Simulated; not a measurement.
**Single-point calculation of HBr**

HBr, computed with RKS r2SCAN-D4/def2-TZVPPD.

The input adds 2 ghost centres (basis functions without nuclei or electrons, not drawn) at the places of a partner molecule, so the energy is that in the basis of the pair. The geometry: rigid move from PBE0-D4/def2-TZVP.

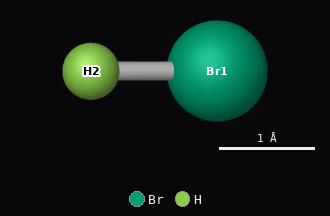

The structure as given in the input (ball-and-stick view, seen at an oblique angle; atoms are numbered from 1 in the order of the input). Bond lengths as drawn: Br–H 1.42 Å.

**Input**
```yaml
crystal:
  periodic: [false, false, false]
  atoms:
    - {symbol: Br, position_ang: [0.348672, -0.682749, -2.044797]}
    - {symbol: H, position_ang: [-0.446152, 0.476432, -2.256326]}
basis:
  gaussian:
    orbitals: "def2-TZVPPD.json"
    ghost_atoms:
      - {symbol: Cl, position_ang: [0.148092, -0.090808, 1.575219]}
      - {symbol: Cl, position_ang: [-0.032776, 0.334875, 3.512888]}
hamiltonian: {xc: r2scan, dispersion: d4}
```

Launch command:
```bash
dft run in.yaml --threads 4 --pin off --events-out ev --progress --plain --max-ram 9574MiB
```

**The program's output**
```
Functional definition: r2SCAN
  name "r2SCAN"
  cite "Furness, Kaplan, Ning, Perdew & Sun, J. Phys. Chem. Lett. 11, 8208 (2020) doi:10.1021/acs.jpclett.0c02405"
  cite "Furness, Kaplan, Ning, Perdew & Sun, J. Phys. Chem. Lett. 11, 9248 (2020) doi:10.1021/acs.jpclett.0c03077"
  parent r2scan
  parameter k0 = 0.174
  parameter k1 = 0.065
  parameter a1 = 4.9479
  exchange = r2scan_x(k0 = k0, k1 = k1, a1 = a1)
  correlation = r2scan_c
1125 factors; their error is unknown
mean field evaluation 1: about -70062.1735 eV, gradient 7.7e0 eV
mean field evaluation 2: about -70062.2504 eV, gradient 4.8e0 eV
mean field evaluation 4: about -70062.3100 eV, gradient 6.8e-2 eV
mean field evaluation 8: about -70062.3026 eV, gradient 5.3e-2 eV
mean field -70062.30262472 eV, -2574.7421315241 hartree, gradient 3.3e-5 eV, S^2 0.000000; 0 other end points of the search recorded, 0 dependent functions left out
reference -70062.30263891 eV, -2574.7421320457 hartree; 18, 18 occupied and 158, 158 virtual orbitals, 1125 factors
Total energy: -70062.30409808 eV, -2574.7421856692 hartree
```

**Summary**

```csv
quantity,value
outcome,converged
total energy,−70062.3041 eV
mean-field energy,−70062.3026 eV
dispersion energy,−0.0015 eV
SCF solution under orbital rotations,stable
hardware,"4 threads of Arm Neoverse V1, 23 GiB of memory available, shared host"
wall time,1.9 s (CPU time 6.3 s)
peak memory,0.4 GiB
```
